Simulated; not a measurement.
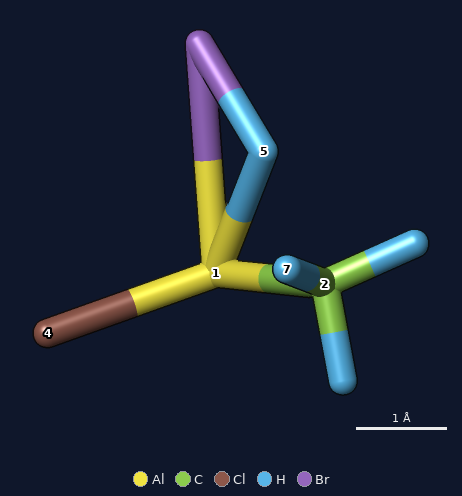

The starting structure (stick view, seen at a tilt; atoms are numbered from 1 in the order of the input). Sticks mark near contacts.

Geometry relaxation of CH4AlBrCl2

- system: CH4AlBrCl2
- method: RKS PBE0-D4/def2-SVP

The input holds or restrains some coordinates. Forces given for the steps count only the free coordinates. Figures and captions count atoms from 1; the log counts them from 0 in places.

Input:
```yaml
crystal:
  periodic: [false, false, false]
  atoms:
    - {symbol: Al, position_ang: [-0.753400, 0.025000, -0.752600]}
    - {symbol: C, position_ang: [0.377700, -0.480600, 0.908700]}
    - {symbol: Cl, position_ang: [-0.500900, -1.255900, -2.306300]}
    - {symbol: Cl, position_ang: [-2.444900, 1.042600, -0.281100]}
    - {symbol: H, position_ang: [0.794600, 0.807800, -0.153900]}
    - {symbol: Br, position_ang: [0.968200, 1.911000, -1.240000]}
    - {symbol: H, position_ang: [0.417200, 0.192100, 1.771800]}
    - {symbol: H, position_ang: [1.375200, -0.916300, 0.788800]}
    - {symbol: H, position_ang: [-0.233700, -1.325700, 1.264500]}
basis:
  gaussian: {orbitals: def2-SVP}
hamiltonian: {xc: pbe0, dispersion: d4}
relax: {f_tol: 0.04, max_steps: 150, escape_saddle: false, constraints: [{distance: [0, 5]}, {distance: [1, 4]}, {distance: [0, 1]}, {distance: [4, 5]}]}
```

Launch command:
```bash
dft run in.yaml --threads 8 --pin off --events-out ev --progress --plain --max-ram 19148MiB
```

The program's output:
```
Functional definition: PBE0
  name "PBE0"
  cite "Adamo & Barone, J. Chem. Phys. 110, 6158 (1999) doi:10.1063/1.478522"
  cite "Perdew, Burke & Ernzerhof, Phys. Rev. Lett. 77, 3865 (1996) doi:10.1103/PhysRevLett.77.3865"
  parent pbe
  parameter a = 0.25
  parameter kappa = 0.804
  parameter beta = 0.06672455060314922
  exchange = (1 - a)*pbe_x(kappa = kappa, mu = beta*pi^2/3) + a*exact_x
  correlation = pbe_c(beta = beta)
1222 factors; integrals over basis functions are off by at most 3.2e-4 eV
mean field evaluation 1: about -102750.1863 eV, gradient 4.3e1 eV
mean field evaluation 2: about -102747.2876 eV, gradient 5.1e1 eV
mean field evaluation 4: about -102754.7781 eV, gradient 2.3e0 eV
mean field evaluation 8: about -102754.8009 eV, gradient 1.2e-1 eV
mean field evaluation 16: about -102754.8010 eV, gradient 3.8e-5 eV
mean field -102754.80095633 eV, -3776.1692854394 hartree, gradient 3.8e-5 eV, S^2 0.000000; 0 other end points of the search recorded, 0 dependent functions left out
the calculation of the forces begins
reference -102754.80098432 eV, -3776.1692864680 hartree; 46, 46 occupied and 74, 74 virtual orbitals, 1222 factors
relax step   1: F+E_penalty+E_count = -102755.05093080 eV  Δ(F+E_penalty+E_count) = +0.000e0 eV  max|allowed force component| = 1.222e0 eV/Å  Δτ_max = 0.0000 Å  (25 SCF iters, accepted)
  distance Al 0 - Br 5 held at 2.599704 Å   reaction = +3.2931e-1 eV/Å
  distance C 1 - H 4 held at 1.721307 Å   reaction = -1.5652e-1 eV/Å
  distance Al 0 - C 1 held at 2.072423 Å   reaction = +9.7940e-1 eV/Å
  distance H 4 - Br 5 held at 1.557819 Å   reaction = -4.2589e-1 eV/Å
these checks for a lower state are left out or cut short: starts, cluster_reference, orbital_swaps, neighbouring_geometries, increment
1222 factors; integrals over basis functions are off by at most 3.3e-4 eV
mean field -102754.98405337 eV, -3776.1760141314 hartree, gradient 2.4e-5 eV, S^2 0.000000; 0 other end points of the search recorded, 0 dependent functions left out
the calculation of the forces begins
reference -102754.98408144 eV, -3776.1760151630 hartree; 46, 46 occupied and 74, 74 virtual orbitals, 1222 factors
relax step   2: F+E_penalty+E_count = -102755.22793351 eV  Δ(F+E_penalty+E_count) = -1.770e-1 eV  max|allowed force component| = 1.384e-1 eV/Å  Δτ_max = 0.1425 Å  (28 SCF iters, accepted)
  distance Al 0 - Br 5 held at 2.599704 Å   reaction = +5.8942e-2 eV/Å
  distance C 1 - H 4 held at 1.721307 Å   reaction = -1.0968e-2 eV/Å
  distance Al 0 - C 1 held at 2.072423 Å   reaction = +6.0565e-1 eV/Å
  distance H 4 - Br 5 held at 1.557819 Å   reaction = -1.2350e-1 eV/Å
these checks for a lower state are left out or cut short: starts, cluster_reference, orbital_swaps, neighbouring_geometries, increment
1222 factors; integrals over basis functions are off by at most 3.3e-4 eV
mean field -102754.98935119 eV, -3776.1762088230 hartree, gradient 6.1e-6 eV, S^2 0.000000; 0 other end points of the search recorded, 0 dependent functions left out
the calculation of the forces begins
reference -102754.98937923 eV, -3776.1762098532 hartree; 46, 46 occupied and 74, 74 virtual orbitals, 1222 factors
relax step   3: F+E_penalty+E_count = -102755.23356102 eV  Δ(F+E_penalty+E_count) = -5.628e-3 eV  max|allowed force component| = 4.879e-2 eV/Å  Δτ_max = 0.0337 Å  (29 SCF iters, accepted)
  distance Al 0 - Br 5 held at 2.599704 Å   reaction = +8.2989e-2 eV/Å
  distance C 1 - H 4 held at 1.721307 Å   reaction = +2.5898e-2 eV/Å
  distance Al 0 - C 1 held at 2.072423 Å   reaction = +6.9926e-1 eV/Å
  distance H 4 - Br 5 held at 1.557819 Å   reaction = -3.8427e-2 eV/Å
these checks for a lower state are left out or cut short: starts, cluster_reference, orbital_swaps, neighbouring_geometries, increment
1222 factors; integrals over basis functions are off by at most 3.3e-4 eV
mean field evaluation 32: about -102754.9891 eV, gradient 4.1e-1 eV
mean field -102754.98959958 eV, -3776.1762179510 hartree, gradient 1.8e-5 eV, S^2 0.000000; 0 other end points of the search recorded, 0 dependent functions left out
the calculation of the forces begins
reference -102754.98962761 eV, -3776.1762189811 hartree; 46, 46 occupied and 74, 74 virtual orbitals, 1222 factors
relax step   4: F+E_penalty+E_count = -102755.23391276 eV  Δ(F+E_penalty+E_count) = -3.517e-4 eV  max|allowed force component| = 7.165e-3 eV/Å  Δτ_max = 0.0103 Å  (24 SCF iters, accepted)
```

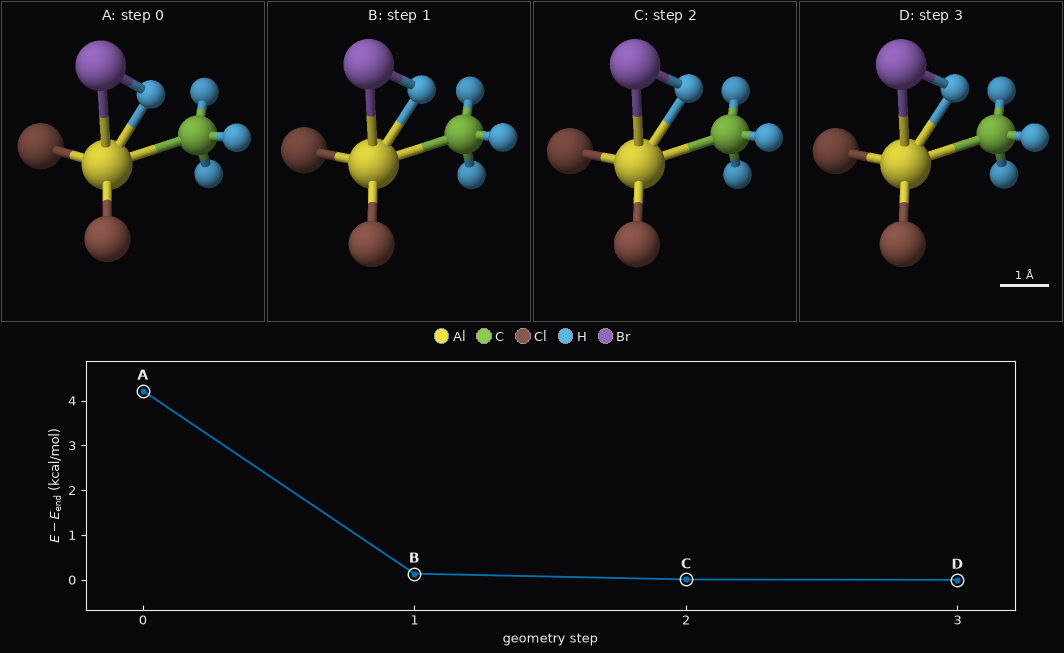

Frames of the restrained relaxation (ball-and-stick view, seen at a tilt) above the curves, on which the letters mark them (the first geometry is step 0 here and step 1 in the log).

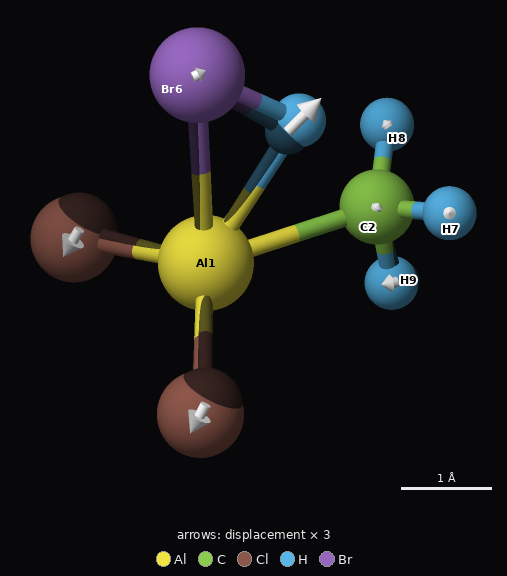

Start (faint) and end (solid) with the displacements as white arrows, magnified 3 times (ball-and-stick view, seen at a tilt). The two geometries are laid on each other by the best rigid fit. The largest move after the best rigid fit is that of H5, 0.18 Å. By element the largest moves are H 0.18 Å, Cl 0.13 Å, Br 0.06 Å, C 0.03 Å, Al 0.02 Å. Among the contacts that change: Al1–H5 1.835 → 1.987 Å, Al1–Cl3 2.029 → 2.098 Å, C2–H9 1.102 → 1.109 Å, C2–H7 1.095 → 1.101 Å. Among the angles that change: Cl3–Al1–Cl4 126.7° → 120.2°, Al1–H5–Br6 99.7° → 93.6°, Al1–Br6–H5 44.1° → 49.7°. After 3 geometry steps the energy has fallen by 4.22 kcal/mol. The largest force component goes from 1.2 to 0.0072 eV/Å. (Atoms are counted from 1 in the order of the input.)

```
  distance Al 0 - Br 5 held at 2.599704 Å   reaction = +8.1021e-2 eV/Å
  distance C 1 - H 4 held at 1.721307 Å   reaction = +3.3868e-2 eV/Å
  distance Al 0 - C 1 held at 2.072423 Å   reaction = +7.0629e-1 eV/Å
  distance H 4 - Br 5 held at 1.557819 Å   reaction = -4.7188e-3 eV/Å
1222 factors; integrals over basis functions are off by at most 3.3e-4 eV
mean field -102754.98959958 eV, -3776.1762179510 hartree, gradient 1.8e-5 eV, S^2 0.000000; 1 other end points of the search recorded, 0 dependent functions left out
the calculation of the forces begins
reference -102754.98962761 eV, -3776.1762189811 hartree; 46, 46 occupied and 74, 74 virtual orbitals, 1222 factors
Total energy: -102755.23394079 eV, -3776.1851973250 hartree
Atom 0 at    -0.736911     0.032778    -0.744481 Å, force     0.438214    -0.110334     0.547714 eV/Å
Atom 1 at     0.400816    -0.465349     0.914550 Å, force    -0.382261     0.194912    -0.587703 eV/Å
Atom 2 at    -0.606262    -1.317720    -2.344502 Å, force     0.000841    -0.002679    -0.007165 eV/Å
Atom 3 at    -2.555834     0.985624    -0.314961 Å, force    -0.005724     0.005110    -0.000478 eV/Å
Atom 4 at     0.941239     0.846581    -0.059968 Å, force    -0.008000    -0.029115     0.024698 eV/Å
Atom 5 at     1.006279     1.907062    -1.199243 Å, force    -0.054566    -0.056275     0.011692 eV/Å
Atom 6 at     0.415242     0.224678     1.771787 Å, force     0.000866     0.001472     0.002922 eV/Å
Atom 7 at     1.396390    -0.910016     0.764595 Å, force     0.003670    -0.001770     0.001354 eV/Å
Atom 8 at    -0.260959    -1.303638     1.212124 Å, force     0.006960    -0.001321     0.006967 eV/Å
Dipole moment:     0.448666     0.038089     0.386853 e Å
```

Trajectory as extended XYZ (Å, eV, eV/Å), 4 frames, from step=1 to step=4:
```
9
Properties=species:S:1:pos:R:3:forces:R:3 step=1 energy=-102755.05093
Al   -0.7534    0.0250   -0.7526    1.0345  -0.0878   1.0972
C     0.3777   -0.4806    0.9087   -0.1068   0.2445  -0.3758
Cl   -0.5009   -1.2559   -2.3063   -0.0047  -0.8826  -1.0410
Cl   -2.4449    1.0426   -0.2811   -1.2222   0.5569   0.2281
H     0.7946    0.8078   -0.1539    0.5244  -0.0490   0.5552
Br    0.9682    1.9110   -1.2400   -0.0381   0.0512  -0.0936
H     0.4172    0.1921    1.7718   -0.0659   0.3173   0.0498
H     1.3752   -0.9163    0.7888    0.2172  -0.0129  -0.2441
H    -0.2337   -1.3257    1.2645   -0.3385  -0.1377  -0.1758
9
Properties=species:S:1:pos:R:3:forces:R:3 step=2 energy=-102755.22793
Al   -0.7313    0.0381   -0.7459    0.2639  -0.1541   0.4338
C     0.4014   -0.4654    0.9149   -0.4345   0.0929  -0.5234
Cl   -0.5844   -1.3267   -2.3439   -0.0358   0.1093   0.1118
Cl   -2.5517    0.9980   -0.2954    0.1266  -0.0825  -0.0574
H     0.9122    0.8421   -0.0812    0.0937  -0.0867   0.1873
Br    1.0075    1.9150   -1.2067   -0.0918  -0.0331  -0.0502
H     0.4207    0.2170    1.7772   -0.0405   0.0389   0.0026
H     1.3963   -0.9127    0.7750    0.0125  -0.0230  -0.0499
H    -0.2708   -1.3054    1.2059    0.1057   0.1384  -0.0545
9
Properties=species:S:1:pos:R:3:forces:R:3 step=3 energy=-102755.23356
Al   -0.7344    0.0349   -0.7446    0.4152  -0.1126   0.5284
C     0.4024   -0.4643    0.9147   -0.4062   0.1773  -0.5890
Cl   -0.6063   -1.3212   -2.3417    0.0022   0.0147   0.0083
Cl   -2.5566    0.9827   -0.3116    0.0168  -0.0019  -0.0061
H     0.9393    0.8475   -0.0619   -0.0033  -0.0524   0.0547
Br    1.0085    1.9094   -1.1996   -0.0632  -0.0459  -0.0079
H     0.4171    0.2235    1.7735   -0.0101  -0.0012   0.0066
H     1.3972   -0.9112    0.7670   -0.0003  -0.0122  -0.0030
H    -0.2672   -1.3013    1.2043    0.0488   0.0341   0.0081
9
Properties=species:S:1:pos:R:3:forces:R:3 step=4 energy=-102755.23391
Al   -0.7369    0.0328   -0.7445    0.4382  -0.1103   0.5477
C     0.4008   -0.4653    0.9145   -0.3823   0.1949  -0.5877
Cl   -0.6063   -1.3177   -2.3445    0.0008  -0.0027  -0.0072
Cl   -2.5558    0.9856   -0.3150   -0.0057   0.0051  -0.0005
H     0.9412    0.8466   -0.0600   -0.0080  -0.0291   0.0247
Br    1.0063    1.9071   -1.1992   -0.0546  -0.0563   0.0117
H     0.4152    0.2247    1.7718    0.0009   0.0015   0.0029
H     1.3964   -0.9100    0.7646    0.0037  -0.0018   0.0014
H    -0.2610   -1.3036    1.2121    0.0070  -0.0013   0.0070
```

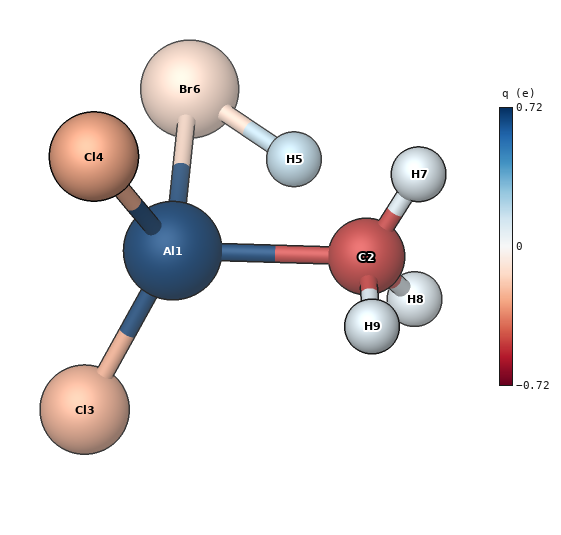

Mulliken charges, as the colour of each atom (ball-and-stick view, seen at a tilt; atoms are numbered from 1 in the order of the input). By element: Al +0.69, C −0.50, Cl −0.27, H +0.10 to +0.20 and Br −0.16 e.

Results in brief:

- outcome: converged under the restraints of the input
- total energy: −102755.2339 eV
- mean-field energy: −102754.9896 eV
- dispersion energy: −0.2443 eV
- SCF solution under orbital rotations: stable
- largest force (length of the vector) at the end, held atoms and coordinates included: 0.728 eV/Å
- dipole moment: 2.85 D
- hardware: 8 threads of Arm Neoverse V1, 23 GiB of memory available, shared host
- wall time: 7 s (CPU time 43 s)
- peak memory: 0.34 GiB
